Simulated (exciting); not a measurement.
# The S K absorption edge of K₂S from the Bethe–Salpeter equation

K₂S, cubic, space group Fm3̄m (No. 225), a = 7.391 Å. The absorbing S atom has eight K at 3.20 Å as nearest neighbours. The all-electron program exciting solved the Bethe–Salpeter equation for the S K edge on PBEsol bands, with 45 empty bands on 3 × 3 × 3 k-points and a Lorentzian half width of 0.45 eV. The curves differ in how much of the interaction between the excited electron and the core hole they keep.

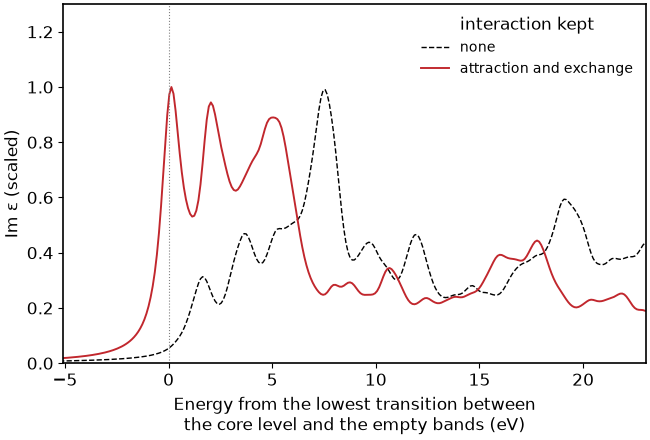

In the range drawn the curve without any interaction is highest at 7.5 eV, the one with the full interaction at 0.1 and 2.0 eV. Of the absorption drawn, the part below 3 eV rises from 8 to 29 %: the attraction between the electron and the hole moves weight down. The first bright line lies 0.2 eV below the plot's zero, too little on such a mesh to tell whether the core hole binds the electron. On 27 k-points such energies aren't converged. Small wiggles at higher energy come partly from the coarse mesh. Absolute edge energies aren't given, since Kohn–Sham levels miss them by far.

Unless a measurement is named, the values are calculated.

Measured cost of this study's runs, whether or not they are used above (exciting, PBEsol, LAPW, K2S, 3 atoms, k-mesh 3×3×3), on shared hosts:

| run | empty bands | hardware | runs | wall time |
| --- | --- | --- | --- | --- |
| SCF | – | 4 MPI ranks of Arm Neoverse V2 | 2 | 18 to 20 s each |
| core-level BSE | 45 | 4 MPI ranks of Arm Neoverse V2 | 1 | 10 min |
| independent-particle core spectrum, from stored matrix elements | 45 | 4 threads of Arm Neoverse V2 | 1 | 1.5 s |

Each time is that of one step. Some steps read the files of earlier runs, which need not all be listed here.
